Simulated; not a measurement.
# Dielectric function and optical constants of TiSe2, part 2 of 2

What colour and refractive index does TiSe2 have at this level of theory? The cell comes from an older database entry, whose edges can differ from later determinations, mostly by under a per cent.

DFT, PBE, plane-wave PAW, default files, scalar-relativistic, independent-particle optical response without local fields.

So far. Step 2 (Ground state and bands): There are states at the Fermi level within the smearing, so the occupations stay smeared and the carriers get a Drude term. The cell is left with a pressure of 1.4 GPa and forces up to 0.08 eV/Å, as it stands unrelaxed at this level.

## 3. Spectrum (continued)

Re ε against photon energy:

| photon energy (eV) | E ∥ x or y | E ∥ z |
| --- | --- | --- |
| 1 | 22.4 | 10.5 |
| 2 | -2.70 | 7.89 |
| 3 | 5.30 | 11.7 |
| 4 | 1.26 | 3.76 |
| 5 | -2.69 | -0.404 |
| 6 | -2.35 | -0.206 |
| 7 | 1.26 | 1.91 |
| 8 | 2.87 | 2.66 |
| 9 | 0.546 | -1.13 |
| 10 | -0.546 | -0.928 |
| 11 | -1.13 | -1.63 |
| 12 | -1.52 | -1.76 |
| 13 | -1.07 | -1.40 |
| 14 | -1.22 | -1.33 |
| 15 | -1.02 | -0.929 |
| 16 | -0.739 | -0.614 |
| 17 | -0.440 | -0.340 |
| 18 | -0.215 | -0.209 |
| 19 | -0.0495 | -0.0792 |
| 20 | 0.103 | 0.0655 |

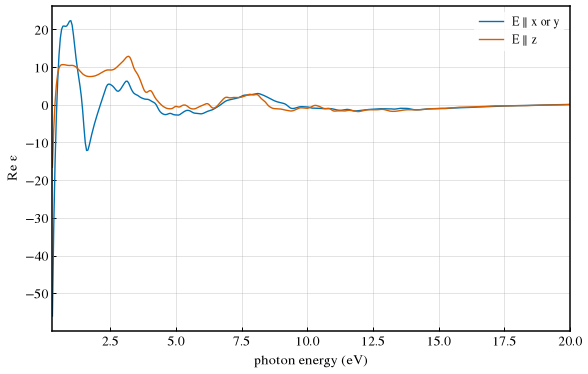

Re ε, plotted against photon energy.

The reflectivity at normal incidence has structure finer than the step of the table below, so its rows give means over 1 eV, whole bins alone (the curve runs from 0.3 to 20 eV). Peaks (eV: height): E ∥ x or y 1.6: 67.4, 4.5: 47.6, 16.2: 48.4; E ∥ z 0.8: 36.3, 4.5: 44.3, 6.4: 34.3, 9.3: 39.5, 12.0: 43.5, 14.4: 50.8.

The reflectivity at normal incidence by photon energy; means over each step:

| photon energy (eV) | E ∥ x or y (%) | E ∥ z (%) |
| --- | --- | --- |
| 1 | 54.0 | 35.4 |
| 2 | 47.1 | 30.4 |
| 3 | 36.9 | 35.7 |
| 4 | 42.8 | 43.0 |
| 5 | 44.7 | 39.8 |
| 6 | 42.1 | 33.6 |
| 7 | 14.3 | 20.6 |
| 8 | 19.6 | 27.5 |
| 9 | 31.3 | 38.2 |
| 10 | 32.7 | 31.8 |
| 11 | 35.5 | 37.2 |
| 12 | 38.9 | 40.1 |
| 13 | 36.2 | 41.8 |
| 14 | 39.6 | 47.7 |
| 15 | 45.2 | 48.6 |
| 16 | 47.2 | 45.6 |
| 17 | 44.3 | 38.8 |
| 18 | 38.3 | 34.9 |
| 19 | 31.1 | 31.9 |

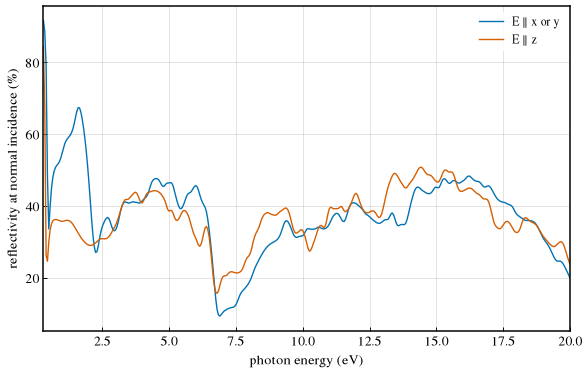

Reflectivity at normal incidence against photon energy.

Refractive index n and extinction k against photon energy:

| photon energy (eV) | n, E ∥ x or y | k, E ∥ x or y | n, E ∥ z | k, E ∥ z |
| --- | --- | --- | --- | --- |
| 2.5 | 2.82 | 1.60 | 3.19 | 0.961 |
| 5.0 | 1.52 | 2.23 | 1.88 | 1.99 |
| 7.5 | 1.67 | 0.714 | 1.83 | 1.14 |
| 10.0 | 1.36 | 1.55 | 1.17 | 1.52 |
| 12.5 | 0.767 | 1.32 | 0.805 | 1.40 |
| 15.0 | 0.461 | 1.11 | 0.410 | 1.05 |
| 17.5 | 0.318 | 0.649 | 0.381 | 0.654 |
| 20.0 | 0.413 | 0.261 | 0.373 | 0.272 |

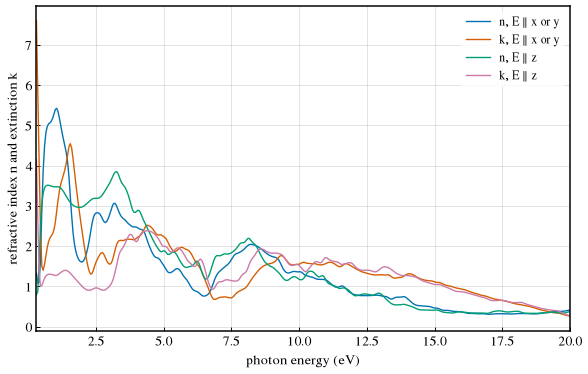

Refractive index n and extinction k against photon energy.

Loss function −Im 1/ε at q → 0 against energy loss; read off at these points:

| energy loss (eV) | E ∥ x or y | E ∥ z |
| --- | --- | --- |
| 1.0 | 0.0218 | 0.0471 |
| 2.0 | 0.119 | 0.0608 |
| 3.0 | 0.0842 | 0.0382 |
| 4.0 | 0.0909 | 0.0754 |
| 5.0 | 0.127 | 0.133 |
| 6.0 | 0.194 | 0.213 |
| 6.7 | 0.683 | 0.348 |
| 7.0 | 0.368 | 0.208 |
| 8.0 | 0.169 | 0.146 |
| 9.0 | 0.180 | 0.178 |
| 10.0 | 0.233 | 0.263 |
| 11.0 | 0.251 | 0.218 |
| 12.0 | 0.299 | 0.270 |
| 13.0 | 0.391 | 0.315 |
| 14.0 | 0.379 | 0.377 |
| 15.0 | 0.489 | 0.537 |
| 16.0 | 0.674 | 0.815 |
| 17.0 | 1.14 | 1.42 |
| 18.0 | 2.04 | 1.82 |
| 19.0 | 3.58 | 3.10 |
| 19.8 | 4.12 | 4.69 |
| 20.0 | 3.78 | 4.46 |

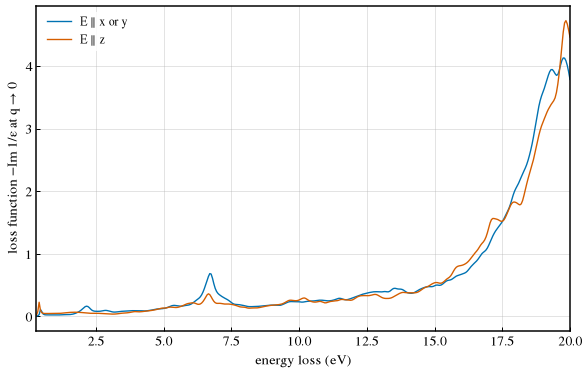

Loss function −Im 1/ε at q → 0, plotted against energy loss.

From ε follow the optical constants at some laser and lamp lines:

| wavelength (nm) | n xy | k xy | R (%) xy | 1/α xy | n z | k z | R (%) z | 1/α z |
| --- | --- | --- | --- | --- | --- | --- | --- | --- |
| 1550 | 5.06 | 2.201 | 51.3 | 56 nm | 3.50 | 1.301 | 36.2 | 95 nm |
| 1064 | 5.12 | 3.431 | 58.4 | 25 nm | 3.45 | 1.322 | 36.0 | 64 nm |
| 800 | 3.26 | 4.545 | 66.4 | 14 nm | 3.08 | 1.326 | 33.1 | 48 nm |
| 633 | 1.61 | 2.495 | 50.6 | 20 nm | 2.97 | 1.018 | 29.2 | 50 nm |
| 308 | 2.46 | 2.213 | 41.7 | 11 nm | 2.88 | 2.132 | 41.2 | 11 nm |
| 248 | 1.52 | 2.234 | 46.4 | 8.8 nm | 1.88 | 1.989 | 38.6 | 9.9 nm |
| 193 | 0.77 | 1.334 | 37.3 | 12 nm | 1.32 | 1.615 | 33.9 | 9.5 nm |

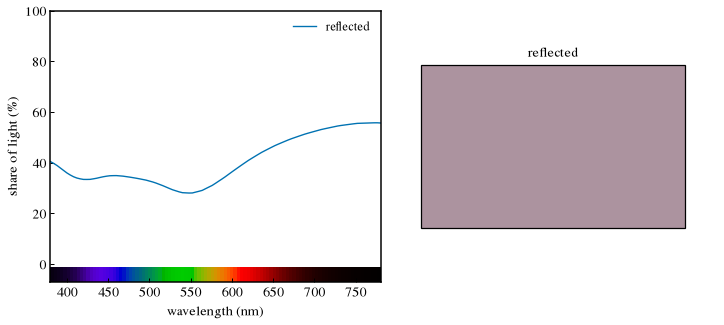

Light reflected across the visible range, with the colour that it makes of daylight (sRGB).

A polished face would reflect 32 % of daylight and look faintly pink-red (CIE x = 0.327, y = 0.312 under D65).

## 4. Results

```json
{
 "gap on the path": "0 eV",
 "main peak of the optical conductivity above 1 eV, first axis": "9.24 eV",
 "Drude plasma energy, first axis": "2.68 eV"
}
```

In words: At this level (PBE, independent particles) TiSe2 is a metal with a Drude plasma energy of 2.7 eV along x, 2.7 eV along y and 1.7 eV along z; it reflects 27 % at 550 nm for E ∥ x. Along x the bare Drude plasma energy is 2.7 eV; Re ε first rises through zero at 0.47 eV, far lower, because interband transitions screen the carriers. Im ε is 8.2 there, so the loss peak at that energy is weak. A polished face would reflect 32 % of daylight and look faintly pink-red (CIE x = 0.327, y = 0.312 under D65). In the base run ε includes the program's bounded estimate of what the bands above those summed add. The carriers' damping of 0.05 eV is typed, not computed; at 0.8 eV the carriers give 3 % of Im ε along the first axis; the rest comes from the sum over bands, which at low energy also holds close bands and the noise of the mesh. The run has no spin polarisation; magnetic order or correlation, untested here, could change the spectrum. The Fermi-Dirac width of 0.05 eV acts as an electron temperature of 580 K in the carriers' term.

Wall times in the study that this comes from, which may hold more runs than are used here (PBE, TiSe2, 3 atoms, cutoff 420 eV), all on 4 threads of Arm Neoverse V2, shared host:

| run | k-mesh | dense mesh | wall time |
| --- | --- | --- | --- |
| SCF and bands | 7×7×4 | – | 1.5 s |
| SCF and optical response | 10×10×5 | 15×15×7 | 6.6 min |

[Logs are printed without paths, hosts, clocks, repeated set-up lines and the standing remarks that a program may print on its own settings, such as how far it seeks lower states.]

[Hosts, paths, dates, database ids (printed as entryN), source tags and the programs' standing remarks are cut or masked in the printed files.]
